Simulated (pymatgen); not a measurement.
# X-ray and neutron powder patterns of MgTi₂O₄

MgTi₂O₄ (space group I4̄m2, No. 119), with a = 4.115 Å and c = 8.465 Å (computed by DFT). Both patterns were computed from this one structure by kinematic theory, for X-rays of 1.39222 Å and neutrons of 1.225 Å (nuclear scattering alone). The axis d doesn’t depend on the wavelength, so lines of the same planes stand at the same place.

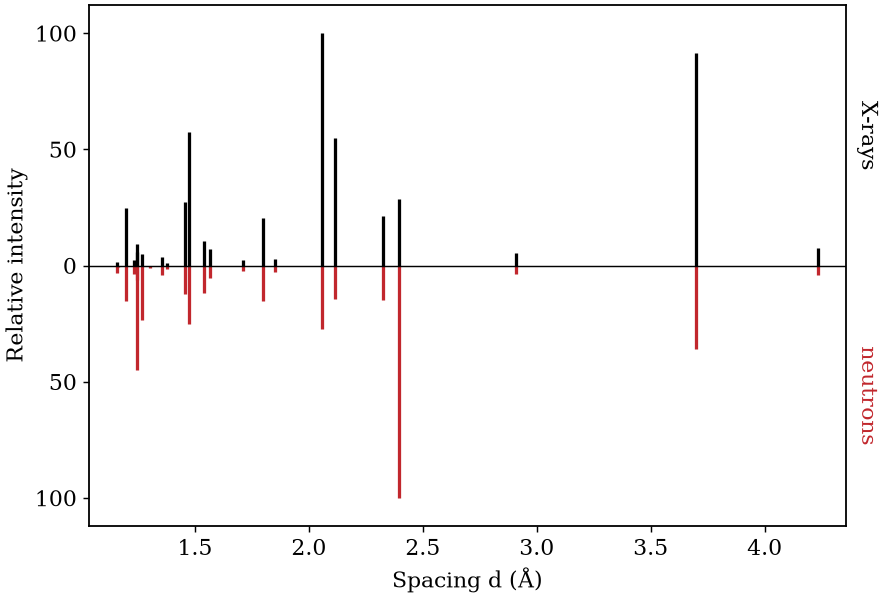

In the range that both cover, (200) (d = 2.058 Å) is the strongest line with X-rays and (112) (d = 2.398 Å) with neutrons. (112) goes from 29 % with X-rays to 100 % with neutrons. (200) goes from 100 % with X-rays to 27 % with neutrons. X-rays scatter from electrons, so Ti with 22 of them outweighs O with 8, and the atoms' scattering falls off towards small d. Neutrons scatter from nuclei, without such a fall-off, and with scattering lengths that have nothing to do with the number of electrons: −3.4 fm for Ti, 5.4 fm for Mg and 5.8 fm for O. The negative sign of Ti means a phase opposite to that of the other nuclei. The X-ray pattern was computed with the atoms at rest, the neutron pattern with B factors of 1.1 to 1.3 Å². Both patterns are scaled to their strongest line in the range shown; lines under about 1 % are missing. Whether MgTi₂O₄ takes this structure at room conditions isn't tested here.

Measured cost of the runs behind these results (pymatgen, MgTi2O4), all on 1 thread of Arm Neoverse V2, shared host:

| run | wall time |
| --- | --- |
| X-ray powder pattern | 1.2 s |
| neutron powder pattern | 1.2 s |
